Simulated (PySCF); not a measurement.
# 1-Butene: NMR shifts and electronic excitations at several levels of theory

Aim: compute the NMR shifts and electronic excitations of 1-Butene (`C=CCC`) at several levels, and see how far they spread and what each costs.

The runs use PySCF 2.14.0, with density-fitted response routines of our own; the level of theory stands in each step. All values are computed, except where a source is named. Atoms are numbered from 0 throughout.

**Measured values to compare with.**

Pretsch, Buehlmann, Badertscher, Structure Determination of Organic Compounds, 4th ed. (2009) reports, for a solution: ¹³C shift of C2 against TMS 27.4 ppm; ¹³C shift of C3 against TMS 13.4 ppm; ¹H shift of H7, H8 against TMS 2 ppm; ¹H shift of H9, H10, H11 against TMS 1 ppm.

From NIST CCCBDB Release 22 (SRD 101), experimental dipoles, for the gas: dipole moment 0.359 D.

NIST CCCBDB Release 22 (SRD 101), experimental polarizabilities reports, for the gas: polarisability 7.83 Å³.

How close the calculation comes is told below.

### Step 1. The molecule as given

12 atoms, charge 0, multiplicity 1; geometry from: MMFF94s. The atoms were then displaced at random by about 0.03 Å, so the start is not that level's minimum.

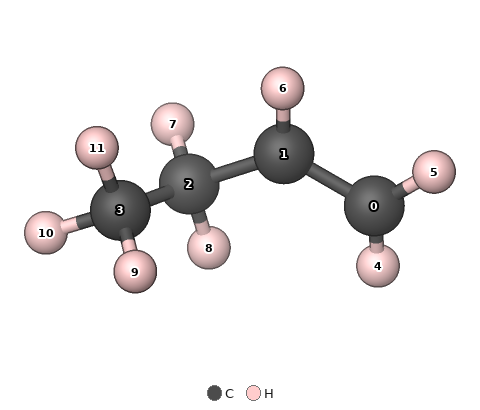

The starting geometry (carbon dark grey, hydrogen pink), atoms numbered.

### Step 2. Relaxing the molecule at PBE0-D3(BJ)/def2-SVP

Job settings and geometry (Å):

```
{"job": {"xc": "PBE0", "basis": "def2-SVP", "d3": "d3bj", "grid": 1, "shake": 0.03, "kind": "geom"}, "charge": 0, "multiplicity": 1}
C      1.954690     0.221290     0.583090
C      0.650270     0.675040     0.194520
C     -0.319300    -0.142070    -0.671200
C     -1.440650    -0.466030     0.089820
H      2.290500    -0.685350     0.245390
H      2.508910     0.955340     1.173390
H      0.336580     1.660040     0.517720
H     -0.456480     0.446210    -1.567220
H      0.220890    -1.047600    -0.909780
H     -1.338940    -1.065620     1.032100
H     -2.231970    -1.070980    -0.512450
H     -2.059050     0.437000     0.419730
```

The run is started by

```bash
> OMP_NUM_THREADS=1 python probes_run.py task.json out
```

The driver reads the jobs from task.json and runs them one after another.

What it wrote:

```text
step   0  E = -156.87604516  max force = 0.138884
step   1  E = -156.90900399  max force = 0.025823
step   2  E = -156.91068821  max force = 0.016702
step   3  E = -156.91178923  max force = 0.013793
step   4  E = -156.91238825  max force = 0.007057
step   5  E = -156.91251668  max force = 0.001974
step   6  E = -156.91254130  max force = 0.002049
step   7  E = -156.91254862  max force = 0.000162
optimisation converged
```

Wall time 18 s (1 thread of Arm Neoverse V2, shared host); peak memory 0.38 GiB.

Step by step:

| step | energy from step 0 (eV) | largest force component (eV/Å) |
| --- | --- | --- |
| 0 | 0.0000 | 7.1417 |
| 1 | -0.8969 | 1.3279 |
| 2 | -0.9427 | 0.8589 |
| 3 | -0.9726 | 0.7093 |
| 4 | -0.9889 | 0.3629 |
| 5 | -0.9924 | 0.1015 |
| 6 | -0.9931 | 0.1054 |
| 7 | -0.9933 | 0.0083 |

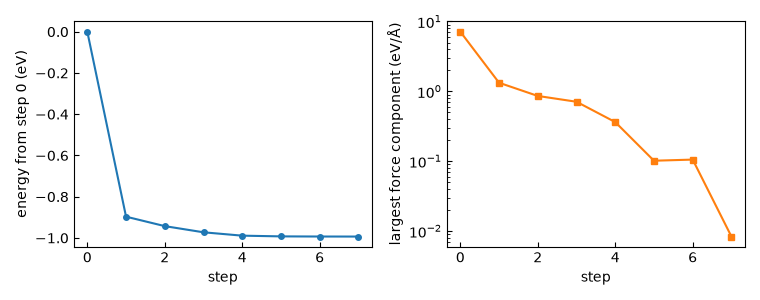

Energy and force, step by step.

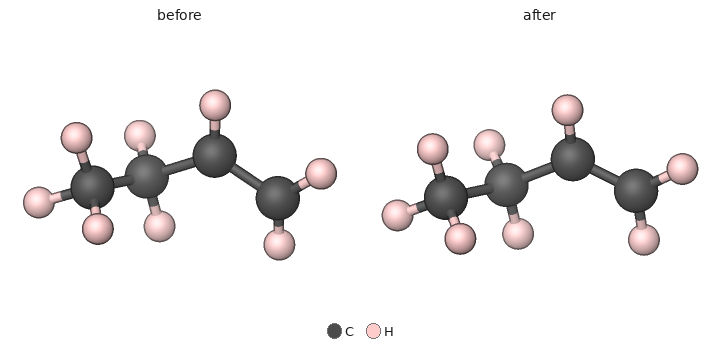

Before and after, at one scale.

Close pairs (by a distance rule), those that changed most:

| bond | before (Å) | after (Å) | change (Å) |
| --- | --- | --- | --- |
| C2–C3 | 1.393 | 1.526 | +0.132 |
| C0–C1 | 1.435 | 1.334 | -0.101 |
| C0–H4 | 1.024 | 1.095 | +0.071 |
| C3–H10 | 1.164 | 1.100 | -0.064 |
| C3–H11 | 1.143 | 1.102 | -0.041 |
| C1–C2 | 1.535 | 1.497 | -0.039 |
| C2–H7 | 1.081 | 1.106 | +0.025 |
| C2–H8 | 1.081 | 1.103 | +0.022 |

The end geometry stands in the next job.

| at the end point | value |
| --- | --- |
| point group (found at 0.08 Å tolerance) | C1 |
| rotational constants (GHz, main isotopes) | 23.086, 4.129, 4.022 |
| dipole moment (D) | 0.39 |

### Step 3. Nuclear shieldings: PBE0/cc-pVDZ

Job settings and geometry (Å):

```
{"job": {"kind": "nmr", "xc": "PBE0", "basis": "cc-pVDZ", "pop": true}, "charge": 0, "multiplicity": 1}
C      1.937234     0.430223     0.421026
C      0.657848     0.701089     0.159322
C     -0.282004    -0.183628    -0.597967
C     -1.520658    -0.563550     0.207594
H      2.404557    -0.498303     0.076197
H      2.567254     1.123536     0.984752
H      0.231332     1.643132     0.530875
H     -0.600527     0.338582    -1.518883
H      0.250711    -1.091333    -0.926535
H     -1.245370    -1.120886     1.116477
H     -2.204307    -1.192236    -0.382663
H     -2.080623     0.330644     0.524914
```

Method: GIAO PBE0/cc-pVDZ NMR shielding, non-relativistic, gas phase.

What it wrote:

```text
coarse grid: 9304 points
cycle   1  E = -156.9872531472  dE =  1.913e-01  |g| = 3.281e-01  |ddm| = 5.998e+00
cycle   2  E = -156.9871572331  dE =  9.591e-05  |g| = 3.384e-01  |ddm| = 1.307e+00
cycle   3  E = -157.0188609122  dE = -3.170e-02  |g| = 1.970e-02  |ddm| = 6.271e-01
cycle   4  E = -157.0188823681  dE = -2.146e-05  |g| = 1.737e-02  |ddm| = 4.915e-02
cycle   5  E = -157.0189570010  dE = -7.463e-05  |g| = 4.633e-03  |ddm| = 2.895e-02
cycle   6  E = -157.0189624916  dE = -5.491e-06  |g| = 9.683e-04  |ddm| = 7.192e-03
final grid: 87808 points
cycle   7  E = -157.0251504081  dE = -1.604e-05  |g| = 7.138e-03  |ddm| = 4.792e-02
cycle   8  E = -157.0251481939  dE =  2.214e-06  |g| = 7.771e-03  |ddm| = 2.691e-02
cycle   9  E = -157.0251644785  dE = -1.628e-05  |g| = 5.320e-04  |ddm| = 1.395e-02
cycle  10  E = -157.0251645458  dE = -6.723e-08  |g| = 1.884e-04  |ddm| = 9.880e-04
cycle  11  E = -157.0251645545  dE = -8.779e-09  |g| = 4.846e-05  |ddm| = 3.037e-04
cycle  12  E = -157.0251645551  dE = -5.787e-10  |g| = 1.239e-05  |ddm| = 8.637e-05
converged SCF energy = -157.0251645551

GIAO shielding tensors (ppm)
atom      isotropic    diamagn.    paramagn.     s11        s22        s33       span
  0 C       81.648     254.503    -172.855    -22.140    100.139    166.945    189.085
  1 C       55.068     252.524    -197.456    -59.578     61.357    163.427    223.005
  2 C      164.566     245.610     -81.044    154.158    159.539    180.001     25.843
  3 C      180.146     244.775     -64.630    170.637    174.868    194.932     24.295
  4 H       26.042      31.968      -5.926     22.808     25.617     29.700      6.892
  5 H       26.226      29.210      -2.984     23.477     25.367     29.832      6.355
  6 H       25.358      31.625      -6.267     22.969     24.854     28.251      5.282
  7 H       29.159      29.859      -0.701     25.311     27.906     34.260      8.949
  8 H       29.384      31.951      -2.567     25.823     28.877     33.452      7.628
  9 H       30.489      30.083       0.406     26.933     28.710     35.823      8.890
 10 H       30.231      28.589       1.641     26.361     27.745     36.586     10.226
 11 H       30.357      29.811       0.546     26.755     28.505     35.811      9.056
```

Wall time 4.8 s (1 thread of Arm Neoverse V2, shared host); peak memory 0.48 GiB.

The references, computed at this level on geometries of the same kind, shield at (ppm): ¹H TMS 31.29, ¹³C TMS 196.8. Their shielding less the atom's gives the shift. The references are single molecules in the gas phase. Atoms listed in one row are averaged.

| atoms | environment | σ (ppm) | δ (ppm) | measured |
| --- | --- | --- | --- | --- |
| C1 | alkene CH | 55.1 | 141.7 | – |
| C0 | terminal =CH2 carbon | 81.6 | 115.1 | – |
| C2 | allylic sp3 CH2 | 164.6 | 32.2 | 27.4 |
| C3 | methyl carbon | 180.1 | 16.6 | 13.4 |
| H6 | hydrogen on an alkene CH | 25.36 | 5.93 | – |
| H4 | hydrogen on a terminal =CH2 carbon | 26.04 | 5.25 | – |
| H5 | hydrogen on a terminal =CH2 carbon | 26.23 | 5.06 | – |
| H7, H8 | hydrogen on an allylic sp3 CH2 | 29.27 | 2.02 | 2.00 |
| H9, H10, H11 | hydrogen on a methyl carbon | 30.36 | 0.93 | 1.00 |

Sources of the measured values: solution, not stated per compound (mostly CDCl3 or CCl4); Pretsch, Buehlmann, Badertscher, Structure Determination of Organic Compounds, 4th ed. (2009), against TMS.

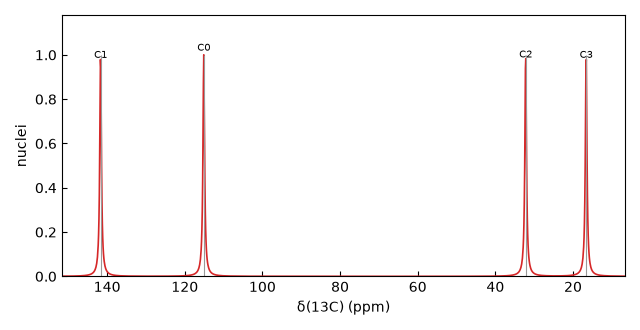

¹³C lines at the computed shifts, without couplings. Lines are broadened to a width of 0.50 ppm (Lorentzian).

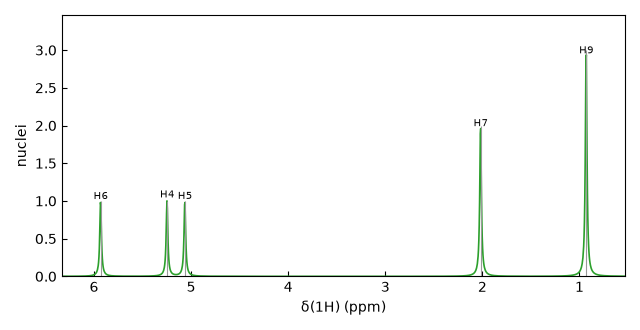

¹H lines at the computed shifts, without couplings. Lines are broadened to a width of 0.02 ppm (Lorentzian).

Charges from the same density, by scheme (e):

| atoms | Mulliken | IAO | Hirshfeld | ESP fit |
| --- | --- | --- | --- | --- |
| C0 | -0.04 | -0.32 | -0.11 | -0.47 |
| C1 | -0.12 | -0.12 | -0.04 | -0.14 |
| C2 | -0.05 | -0.25 | -0.06 | 0.16 |
| C3 | -0.10 | -0.41 | -0.11 | -0.26 |

ESP fit charges:

| atom | value (e) |
| --- | --- |
| C0 | -0.47 |
| C1 | -0.14 |
| C2 | 0.16 |
| C3 | -0.26 |
| H4 | 0.19 |
| H5 | 0.18 |
| H6 | 0.13 |
| H7 | 0.00 |
| H8 | 0.01 |
| H9 | 0.08 |
| H10 | 0.06 |
| H11 | 0.07 |

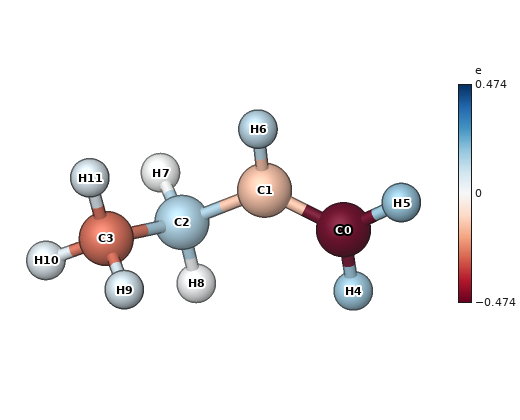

ESP fit charges, as colours on the atoms.

Mayer bond orders: C0–C1 2.03, C1–C2 1.07, C2–C3 1.08.

### Step 4. Shielding tensors: PBE0/cc-pVTZ

The job, as its differences from that of step 3:

```diff
@@ -1,2 +1,2 @@
-{"job": {"kind": "nmr", "xc": "PBE0", "basis": "cc-pVDZ", "pop": true}, "charge": 0, "multiplicity": 1}
+{"job": {"kind": "nmr", "xc": "PBE0", "basis": "cc-pVTZ", "pop": true}, "charge": 0, "multiplicity": 1}
 C      1.937234     0.430223     0.421026
```

Level: GIAO PBE0/cc-pVTZ NMR shielding, non-relativistic, gas phase.

What it wrote:

```text
coarse grid: 9304 points
cycle   1  E = -157.0424706919  dE =  1.545e-01  |g| = 3.634e-01  |ddm| = 6.695e+00
cycle   2  E = -157.0389468268  dE =  3.524e-03  |g| = 3.898e-01  |ddm| = 1.322e+00
cycle   3  E = -157.0789544797  dE = -4.001e-02  |g| = 2.384e-02  |ddm| = 6.971e-01
cycle   4  E = -157.0789654627  dE = -1.098e-05  |g| = 2.254e-02  |ddm| = 5.531e-02
cycle   5  E = -157.0790871985  dE = -1.217e-04  |g| = 5.270e-03  |ddm| = 3.471e-02
cycle   6  E = -157.0790940028  dE = -6.804e-06  |g| = 1.031e-03  |ddm| = 7.888e-03
final grid: 87808 points
cycle   7  E = -157.0719096270  dE = -5.928e-05  |g| = 7.366e-03  |ddm| = 1.016e-01
cycle   8  E = -157.0719067265  dE =  2.901e-06  |g| = 8.025e-03  |ddm| = 2.730e-02
cycle   9  E = -157.0719230549  dE = -1.633e-05  |g| = 5.270e-04  |ddm| = 1.382e-02
cycle  10  E = -157.0719230939  dE = -3.898e-08  |g| = 3.543e-04  |ddm| = 1.146e-03
cycle  11  E = -157.0719231247  dE = -3.085e-08  |g| = 6.891e-05  |ddm| = 5.261e-04
cycle  12  E = -157.0719231258  dE = -1.081e-09  |g| = 2.045e-05  |ddm| = 1.201e-04
cycle  13  E = -157.0719231259  dE = -1.025e-10  |g| = 2.546e-06  |ddm| = 3.198e-05
converged SCF energy = -157.0719231259

GIAO shielding tensors (ppm)
atom      isotropic    diamagn.    paramagn.     s11        s22        s33       span
  0 C       68.291     253.950    -185.659    -41.974     90.002    156.845    198.819
  1 C       38.334     250.254    -211.920    -84.995     46.544    153.453    238.447
  2 C      154.786     241.516     -86.730    144.433    148.987    170.938     26.505
  3 C      171.338     242.483     -71.145    161.642    165.318    187.053     25.411
  4 H       26.016      30.855      -4.839     22.877     25.567     29.605      6.728
  5 H       26.133      29.962      -3.829     23.479     25.151     29.769      6.290
  6 H       25.194      30.745      -5.551     22.609     24.743     28.228      5.619
  7 H       29.090      29.761      -0.671     25.125     27.985     34.159      9.034
  8 H       29.243      30.941      -1.697     25.638     28.822     33.270      7.632
  9 H       30.496      29.502       0.994     26.911     28.700     35.877      8.966
 10 H       30.160      29.118       1.041     26.179     27.642     36.658     10.479
 11 H       30.305      29.529       0.776     26.687     28.397     35.830      9.143
```

It took 18 s on 1 thread of Arm Neoverse V2, shared host; peak memory 0.81 GiB.

This run: δ C1 149.0, C0 119.0, C2 32.5, C3 16.0, H6 6.10, H4 5.27 ppm.

### Step 5. NMR shieldings: PBE0/aug-cc-pVDZ

The job, as its differences from that of step 4:

```diff
@@ -1,2 +1,2 @@
-{"job": {"kind": "nmr", "xc": "PBE0", "basis": "cc-pVTZ", "pop": true}, "charge": 0, "multiplicity": 1}
+{"job": {"kind": "nmr", "xc": "PBE0", "basis": "aug-cc-pVDZ", "pop": true}, "charge": 0, "multiplicity": 1}
 C      1.937234     0.430223     0.421026
```

Method: GIAO PBE0/aug-cc-pVDZ NMR shielding, non-relativistic, gas phase.

What it wrote:

```text
coarse grid: 9304 points
cycle   1  E = -156.9941483954  dE =  1.821e-01  |g| = 3.375e-01  |ddm| = 8.569e+00
cycle   2  E = -156.9907622610  dE =  3.386e-03  |g| = 3.623e-01  |ddm| = 1.984e+00
cycle   3  E = -157.0274027604  dE = -3.664e-02  |g| = 2.217e-02  |ddm| = 8.933e-01
cycle   4  E = -157.0274259975  dE = -2.324e-05  |g| = 2.020e-02  |ddm| = 7.200e-02
cycle   5  E = -157.0275284209  dE = -1.024e-04  |g| = 4.569e-03  |ddm| = 4.542e-02
cycle   6  E = -157.0275338902  dE = -5.469e-06  |g| = 7.757e-04  |ddm| = 9.465e-03
final grid: 87808 points
cycle   7  E = -157.0337780154  dE = -2.165e-05  |g| = 7.049e-03  |ddm| = 1.577e-01
cycle   8  E = -157.0337747074  dE =  3.308e-06  |g| = 7.920e-03  |ddm| = 4.210e-02
cycle   9  E = -157.0337917046  dE = -1.700e-05  |g| = 6.932e-04  |ddm| = 1.864e-02
cycle  10  E = -157.0337918222  dE = -1.176e-07  |g| = 2.120e-04  |ddm| = 1.723e-03
cycle  11  E = -157.0337918335  dE = -1.130e-08  |g| = 4.434e-05  |ddm| = 4.843e-04
cycle  12  E = -157.0337918340  dE = -4.816e-10  |g| = 1.486e-05  |ddm| = 1.407e-04
converged SCF energy = -157.0337918340

GIAO shielding tensors (ppm)
atom      isotropic    diamagn.    paramagn.     s11        s22        s33       span
  0 C       81.555     227.672    -146.118    -21.828    100.262    166.231    188.060
  1 C       51.871     187.117    -135.246    -64.002     57.754    161.863    225.866
  2 C      162.880     222.549     -59.669    152.538    157.586    178.515     25.977
  3 C      179.346     205.872     -26.526    170.048    173.726    194.264     24.217
  4 H       26.023      34.850      -8.827     22.899     25.696     29.474      6.575
  5 H       26.119      33.587      -7.469     23.478     25.205     29.673      6.195
  6 H       25.169      30.154      -4.984     22.606     24.851     28.050      5.444
  7 H       29.104      24.855       4.249     25.186     28.001     34.124      8.938
  8 H       29.301      29.095       0.206     25.792     28.879     33.233      7.440
  9 H       30.540      24.242       6.298     27.022     28.771     35.828      8.806
 10 H       30.176      26.985       3.191     26.218     27.735     36.575     10.358
 11 H       30.344      24.606       5.738     26.803     28.488     35.742      8.939
```

Wall time 10 s (1 thread of Arm Neoverse V2, shared host); peak memory 0.67 GiB.

In short: δ C1 143.2, C0 113.6, C2 32.2, C3 15.8, H6 6.23, H4 5.37 ppm.

(Part 1 of 3 ends here.)
